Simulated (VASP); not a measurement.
# A vacancy on the Ba site in a supercell of Ba2H3NO6, part 7 of 13

Wanted: what a vacancy on the Ba site costs in Ba2H3NO6 and how the lattice relaxes round it. The start is a cell from a database of measured crystal structures.

VASP 6.6.1, plane waves and PAW; the level of theory is named at each step.

So far. Step 8 (Going on with the relaxation, charge 0): Levels at the Fermi energy are partly filled: the carrier is shared among close levels or spread over a band.

### Step 9. Relax the defect, with spin

This step: LDA, spin-polarised, with small moments to start from; plane waves and PAW (Ba_sv, O, N, H) (VASP 6.6.1).

The run without spin left next to no gap between filled and empty levels, so the cell relaxes again with spin allowed, from small moments on four atoms at or near the defect.

Contents of INCAR:

```
SYSTEM = Ba3H6N2O12
PREC = Normal
ENCUT = 400
EDIFF = 1E-05
NELM = 120
ISMEAR = 0
SIGMA = 0.05
LREAL = Auto
ALGO = Fast
GGA = CA
NBANDS = 95
ISPIN = 2
MAGMOM = 0 0 0 0.6 0.6 0.6 0 0 0.6 0 0 0 0 0 0 0 0 0 0 0 0 0 0
LORBIT = 11
LWAVE = True
LCHARG = .FALSE.
NCORE = 4
IBRION = 2
NSW = 40
ISIF = 2
EDIFFG = -0.03
POTIM = 0.4
MAXMIX = 40
ISYM = 0
```

Contents of POSCAR:

```
Ba3H6N2O12
1.0
    6.8103395504      0.0000000000      0.0000000000
   -3.4051697752      5.8979270590      0.0000000000
    0.0000000000      0.0000000000      7.4573081244
Ba O N H
3 12 2 6
Direct
    0.6666664374      0.3333303092      0.5004229363
    0.3327017469      0.6661414386      0.0007440146
    0.3336526679      0.6667696082      0.5006164535
    0.0085246398      0.4465590145      0.2572692110
    0.0081143780      0.4461788432      0.7440690747
    0.5514045203      0.5604732019      0.2568627598
    0.5527127416      0.5608962093      0.7446945731
    0.4372198945      0.9916050039      0.2568242754
    0.4392418778      0.9915460532      0.7442642998
    0.8471758925      0.0525292504      0.9975638176
    0.8186524127      0.0060220184      0.4943835540
    0.9450973351      0.7928479159      0.9996696712
    0.9929908687      0.8123629190      0.4990742536
    0.2048448955      0.1504448432      0.0036698932
    0.1864134845      0.1802697041      0.5067221192
    0.9990650308      0.9986844027      0.0002852677
    0.9993507860      0.9995457467      0.5001297143
    0.9326248595      0.2972363042      0.1963256503
    0.9327123002      0.2972904769      0.8058614790
    0.7008088100      0.6349329277      0.1960195889
    0.7010431039      0.6339200952      0.8072692750
    0.3637071233      0.0663113091      0.1939854701
    0.3642695231      0.0668775046      0.8036793578
```

Contents of KPOINTS:

```
Automatic mesh
0
Gamma
2 2 2
0 0 0
```

Potentials, in the order of the species: Ba_sv, O, N and H (LDA family, release 64).

The run is started by

```
> mpirun -np 4 vasp_std
```

Log:

```text
[... set-up lines as in an earlier step ...]
 entering main loop
       N       E                     dE             d eps       ncg     rms          rms(c)
DAV:   1     0.612739250504E+03    0.61274E+03   -0.50836E+04  3040   0.933E+02
DAV:   2    -0.109498691988E+03   -0.72224E+03   -0.69449E+03  3826   0.252E+02
DAV:   3    -0.158549362419E+03   -0.49051E+02   -0.48477E+02  3704   0.654E+01
DAV:   4    -0.160642169588E+03   -0.20928E+01   -0.20872E+01  4696   0.979E+00
DAV:   5    -0.160665137817E+03   -0.22968E-01   -0.22964E-01  3744   0.110E+00    0.274E+01
RMM:   6    -0.145908052524E+03    0.14757E+02   -0.44957E+01  3040   0.159E+01    0.159E+01
RMM:   7    -0.143518461854E+03    0.23896E+01   -0.64208E+00  3050   0.672E+00    0.121E+01
RMM:   8    -0.142858049013E+03    0.66041E+00   -0.12767E+00  3060   0.286E+00    0.823E+00
RMM:   9    -0.142558859253E+03    0.29919E+00   -0.11395E+00  3044   0.294E+00    0.580E+00
RMM:  10    -0.142462643547E+03    0.96216E-01   -0.28607E-01  3051   0.139E+00    0.573E+00
RMM:  11    -0.142416427878E+03    0.46216E-01   -0.20673E-01  3043   0.110E+00    0.536E+00
RMM:  12    -0.142287491581E+03    0.12894E+00   -0.91992E-02  3057   0.744E-01    0.452E+00
RMM:  13    -0.142249352139E+03    0.38139E-01   -0.29654E-02  3063   0.409E-01    0.328E+00
RMM:  14    -0.142245807234E+03    0.35449E-02   -0.95299E-03  3120   0.237E-01    0.278E+00
RMM:  15    -0.142253855967E+03   -0.80487E-02   -0.78267E-03  3055   0.198E-01    0.286E+00
RMM:  16    -0.142243611044E+03    0.10245E-01   -0.15057E-02  3107   0.285E-01    0.189E+00
RMM:  17    -0.142209479524E+03    0.34132E-01   -0.12351E-02  3086   0.263E-01    0.156E+00
RMM:  18    -0.142202429141E+03    0.70504E-02   -0.22607E-03  3051   0.118E-01    0.137E+00
RMM:  19    -0.142193646175E+03    0.87830E-02   -0.15194E-03  3045   0.918E-02    0.122E+00
RMM:  20    -0.142179280679E+03    0.14365E-01   -0.30384E-03  3109   0.120E-01    0.101E+00
RMM:  21    -0.142171158899E+03    0.81218E-02   -0.15576E-03  3060   0.900E-02    0.805E-01
RMM:  22    -0.142164140814E+03    0.70181E-02   -0.13590E-03  3057   0.875E-02    0.760E-01
RMM:  23    -0.142155356162E+03    0.87847E-02   -0.30166E-03  3319   0.119E-01    0.346E-01
RMM:  24    -0.142154592325E+03    0.76384E-03   -0.54286E-04  3068   0.560E-02    0.239E-01
RMM:  25    -0.142155305280E+03   -0.71296E-03   -0.14347E-03  3287   0.964E-02    0.244E-01
RMM:  26    -0.142154865047E+03    0.44023E-03   -0.75056E-04  3093   0.633E-02    0.294E-01
RMM:  27    -0.142155158534E+03   -0.29349E-03   -0.21945E-04  2913   0.350E-02    0.122E-01
RMM:  28    -0.142155125999E+03    0.32535E-04   -0.73732E-05  2706   0.212E-02    0.980E-02
RMM:  29    -0.142155136665E+03   -0.10667E-04   -0.21544E-05  2252   0.113E-02    0.507E-02
RMM:  30    -0.142155150742E+03   -0.14077E-04   -0.12209E-05  2122   0.863E-03    0.421E-02
RMM:  31    -0.142155156358E+03   -0.56158E-05   -0.90082E-06  2061   0.734E-03
   1 F= -.14215516E+03 E0= -.14214234E+03  d E =-.142155E+03  mag=    -2.0001
 curvature:   0.00 expect dE= 0.000E+00 dE for cont linesearch  0.000E+00
 trial: gam= 0.00000 g(F)=  0.120E-02 g(S)=  0.000E+00 ort = 0.000E+00 (trialstep = 0.100E+01)
 search vector abs. value=  0.120E-02
 bond charge predicted
       N       E                     dE             d eps       ncg     rms          rms(c)
DAV:   1    -0.142154910154E+03    0.24059E-03   -0.19525E-01  3373   0.135E+00    0.175E-01
RMM:   2    -0.142155234438E+03   -0.32428E-03   -0.53613E-03  3046   0.206E-01    0.214E-01
RMM:   3    -0.142155243903E+03   -0.94654E-05   -0.73207E-04  3014   0.760E-02    0.180E-01
RMM:   4    -0.142155181084E+03    0.62820E-04   -0.14017E-04  2907   0.341E-02    0.111E-01
RMM:   5    -0.142155079241E+03    0.10184E-03   -0.39612E-05  2447   0.159E-02    0.501E-02
RMM:   6    -0.142155076281E+03    0.29595E-05   -0.15196E-05  2174   0.877E-03
   2 F= -.14215508E+03 E0= -.14214229E+03  d E =0.800767E-04  mag=    -1.9997
[...]
3 F= -.14215544E+03 E0= -.14214263E+03  d E =-.282015E-03  mag=    -2.0004
 curvature:  -0.24 expect dE=-0.666E-04 dE for cont linesearch -0.143E-06
 trial: gam= 0.21380 g(F)=  0.283E-03 g(S)=  0.000E+00 ort = 0.269E-04 (trialstep = 0.894E+00)
 search vector abs. value=  0.349E-03
 bond charge predicted
       N       E                     dE             d eps       ncg     rms          rms(c)
DAV:   1    -0.142155609169E+03   -0.17307E-03   -0.33673E-02  3264   0.563E-01    0.558E-02
RMM:   2    -0.142155638947E+03   -0.29778E-04   -0.59524E-04  3040   0.743E-02    0.343E-02
RMM:   3    -0.142155647685E+03   -0.87373E-05   -0.42762E-05  2554   0.213E-02
   4 F= -.14215565E+03 E0= -.14214281E+03  d E =-.209312E-03  mag=    -1.9994
 trial-energy change:   -0.000209  1 .order   -0.000213   -0.000258   -0.000168
 step:   2.5700(harm=  2.5700)  dis= 0.00255  next Energy=  -142.155809 (dE=-0.371E-03)
 reached required accuracy - stopping structural energy minimisation
 writing wavefunctions
```

Run time: 62 s. Hardware: 4 MPI ranks of Intel Xeon 6975P-C (Granite Rapids), shared host; peak memory 0.66 GiB.

Parts of OUTCAR (step 9):

```text
   k-points           NKPTS =      8   k-points in BZ     NKDIM =      8   number of bands    NBANDS=     95

   NELECT =     118.0000    total number of electrons

 E-fermi :  -1.0209

 spin component 1
 k-point     1 :       0.0000    0.0000    0.0000
  band No.  band energies     occupation
    ...
     54      -1.2971      1.00000
     55      -1.1808      1.00000
     56      -1.1784      1.00000
     57      -1.0534      0.82104
     58      -1.0516      0.80741
     59      -1.0077      0.35433
     60      -0.8384      0.00000
     61       2.1284      0.00000
     62       2.6695      0.00000
     63       4.0954      0.00000
    ...

 k-point     2 :       0.5000    0.0000    0.0000
  band No.  band energies     occupation
    ...
     55      -1.2669      1.00000
     56      -1.2302      1.00000
     57      -1.0975      0.98482
     58      -1.0688      0.91222
     59      -1.0260      0.55760
     60      -0.8481      0.00000
     61       2.3015      0.00000
     62       2.5945      0.00000
     63       5.1240      0.00000
     64       5.3330      0.00000
    ...

  Total      -13.5871111    -13.6504763    -12.2767156     -0.0190768      0.0251803      0.0512907
  in kB      -72.6754046    -73.0143355    -65.6662972     -0.1020388      0.1346856      0.2743460
  external PRESSURE =     -70.4520124 kB  Pullay stress =       0.0000000 kB

 POSITION                                       TOTAL-FORCE (eV/Angst)
 -----------------------------------------------------------------------------------
      3.40478      1.96579      3.73182        -0.004531     -0.002575     -0.000348
     -0.00300      3.92908      0.00496        -0.006442      0.002889     -0.005091
      0.00113      3.93214      3.73365        -0.009000     -0.006013      0.001786
     -1.46241      2.63307      1.91887         0.003276     -0.006487      0.005041
     -1.46396      2.63076      5.54822         0.002235     -0.004546     -0.009316
      1.84770      3.30625      1.91596         0.000223      0.003400      0.012030
      1.85494      3.30915      5.55227         0.008096      0.015512     -0.015524
     -0.39956      5.84862      1.91581        -0.007880      0.000425      0.007832
     -0.38613      5.84797      5.54926        -0.008798     -0.008154     -0.017200
      5.59005      0.31032      7.43951         0.006874     -0.005583      0.006551
      5.55344      0.03562      3.68750         0.025605     -0.000452      0.009466
      3.73709      4.67511      7.45503        -0.004569      0.018654      0.003504
      3.99715      4.78994      3.72206        -0.007781      0.016115      0.001753
      0.88275      0.88814      0.02698        -0.007939     -0.006604     -0.005749
      0.65659      1.06446      3.77847        -0.010386     -0.020340     -0.009772
      3.40323      5.88996      0.00228         0.001828     -0.004278      0.000043
      3.40238      5.89527      3.72928        -0.001998      0.005239      0.005622
      5.33998      1.75307      1.46306         0.009653     -0.005771     -0.017549
      5.34040      1.75346      6.01071         0.009641     -0.007668      0.020982
      2.61079      3.74503      1.46073         0.014765      0.011427     -0.023415
      2.61571      3.73926      6.02124         0.002667      0.008778      0.018517
      2.25092      0.39081      1.44561        -0.006980     -0.002481     -0.016214
      2.25324      0.39394      5.99471        -0.008557     -0.001490      0.027052
 -----------------------------------------------------------------------------------
    total drift:                                0.000075      0.000603     -0.007523

  FREE ENERGIE OF THE ION-ELECTRON SYSTEM (eV)
  ---------------------------------------------------
  free  energy   TOTEN  =      -142.1556476846 eV

  energy  without entropy=     -142.1299720894  energy(sigma->0) =     -142.14280989

 magnetization (x)
# of ion       s       p       d       tot
------------------------------------------
    1        0.001  -0.024   0.008  -0.015
    2        0.001  -0.021   0.006  -0.014
    3        0.001  -0.022   0.008  -0.013
    4       -0.003  -0.227   0.000  -0.230
    5       -0.003  -0.231   0.000  -0.234
    6       -0.003  -0.228   0.000  -0.231
    7       -0.003  -0.228   0.000  -0.231
    8       -0.003  -0.231   0.000  -0.234
    9       -0.003  -0.228   0.000  -0.232
   10       -0.000  -0.023   0.000  -0.023
   11       -0.000  -0.043   0.000  -0.043
   12       -0.000  -0.023   0.000  -0.023
   13       -0.000  -0.043   0.000  -0.044
   14       -0.000  -0.023   0.000  -0.023
   15       -0.000  -0.044   0.000  -0.044
   16        0.000   0.003   0.000   0.003
   17        0.001   0.004   0.000   0.005
   18        0.003  -0.003   0.000   0.001
   19        0.003  -0.003   0.000   0.001
   20        0.003  -0.003   0.000   0.001
   21        0.003  -0.003   0.000   0.001
   22        0.003  -0.003   0.000   0.001
   23        0.003  -0.003   0.000   0.001
--------------------------------------------------
tot          0.005  -1.649   0.022  -1.622

[... 5 parts as in an earlier step ...]

[... 14 further parts left out ...]
```

CONTCAR:

```
Ba3H6N2O12
   1.00000000000000
     6.8103395504000002    0.0000000000000000    0.0000000000000000
    -3.4051697752000001    5.8979270589999997    0.0000000000000000
     0.0000000000000000    0.0000000000000000    7.4573081243999999
  Ba              O               N               H
     3    12     2     6
Direct
     0.6665938665722890    0.3333011662914571    0.5004248371682770
     0.3326487835989959    0.6661797955949431    0.0006656349079266
     0.3335151550774580    0.6666982194835859    0.5006694402695352
     0.0084860680450307    0.4464399062730293    0.2573135823462092
     0.0080627857153494    0.4460487048585901    0.7439980932941747
     0.5515973384970706    0.5605779018749134    0.2569234978704594
     0.5529062958017223    0.5610704816148057    0.7445410476805930
     0.4371505163462521    0.9916406115049319    0.2569037601770119
     0.4390665226500400    0.9915292232586959    0.7441376253207320
     0.8471256122889739    0.0526152418276487    0.9976127579573406
     0.8184617795222171    0.0060395595934752    0.4944808562344968
     0.9450732412785174    0.7926706007183965    0.9996943013778661
     0.9929932068556521    0.8121403441430851    0.4991157282949962
     0.2049112800072154    0.1505851694037847    0.0036180052876359
     0.1866510137093118    0.1804802808758257    0.5066806374164086
     0.9990396605538325    0.9986494273714113    0.0003058542134893
     0.9993652135513126    0.9995494002552213    0.5000838913483412
     0.9327157758439911    0.2972345784255753    0.1961919364385446
     0.9328115143332831    0.2973013046022479    0.8060164628689640
     0.7008436256574828    0.6349732545064803    0.1958791183854892
     0.7010773887355040    0.6339950014847560    0.8074280683348140
     0.3636468437523758    0.0662627690505811    0.1938511621401591
     0.3642518416061084    0.0667921570865533    0.8038704107665496
```

Hardly anything moved in the relaxation; the energy changed by under 0.2 meV an atom.

Numbers from this step:

```yaml
electronic_cycles: 44
free_energy_toten: -142.1556 eV
energy_at_zero_smearing: -142.1428 eV
fermi_energy: -1.021 eV
moment_of_the_cell_from_the_last_line_of_the_log: -2 μB
```

Spin moment in the PAW sphere by atom:

```
atom  spin moment in the PAW sphere (μB)
 Ba1                              -0.015
 Ba2                              -0.014
 Ba3                              -0.013
  O4                              -0.230
  O5                              -0.234
  O6                              -0.231
  O7                              -0.231
  O8                              -0.234
  O9                              -0.232
 O10                              -0.023
 O11                              -0.043
 O12                              -0.023
 O13                              -0.044
 O14                              -0.023
 O15                              -0.044
 N16                               0.003
 N17                               0.005
 H18                               0.001
 H19                               0.001
 H20                               0.001
 H21                               0.001
 H22                               0.001
 H23                               0.001
```

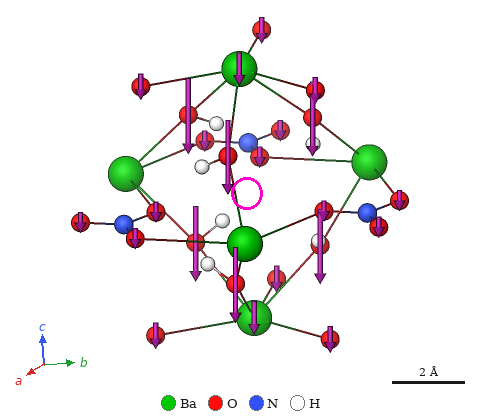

Spin moment in the PAW sphere as arrows, the longest 0.234 μB. Up and down stand for the sign. Atoms within 5 Å of the centre. A ring marks the centre wherever it is empty. Arrows give size and sign along the axis of quantisation, drawn up and down the page. Each arrow also spans its atom, so small moments look longer than they are.

The run ended after 4 ionic steps, 0.000 eV below its first step, once the forces on the free atoms met EDIFFG = -0.03.

The total moment is the log's last value; OUTCAR's line is one cycle older.

The 15 first neighbours (H and O) lie 2.89 Å from the site on average (2.73 to 3.03) in the perfect crystal and 2.64 Å on average after the relaxation (-8.5 %, spread from 2.42 to 2.81 Å).

Levels at the Fermi energy are partly filled: the carrier is shared among close levels or spread over a band.

(Continued in part 8 of 13.)

[Lines on the potential files, build, host, timing and source positions are cut from VASP's logs without a mark.]

[Logs are printed without paths, hosts, clocks, repeated set-up lines and the standing remarks that a program may print on its own settings, such as how far it seeks lower states.]

[Hosts, paths, dates, database ids (printed as entryN), source tags and the programs' standing remarks are cut or masked in the printed files.]

[Runs that stopped without an error message from VASP are left out.]

[In band tables of VASP the shares of atoms and orbitals are scaled to a sum of 1 inside the atoms' spheres.]
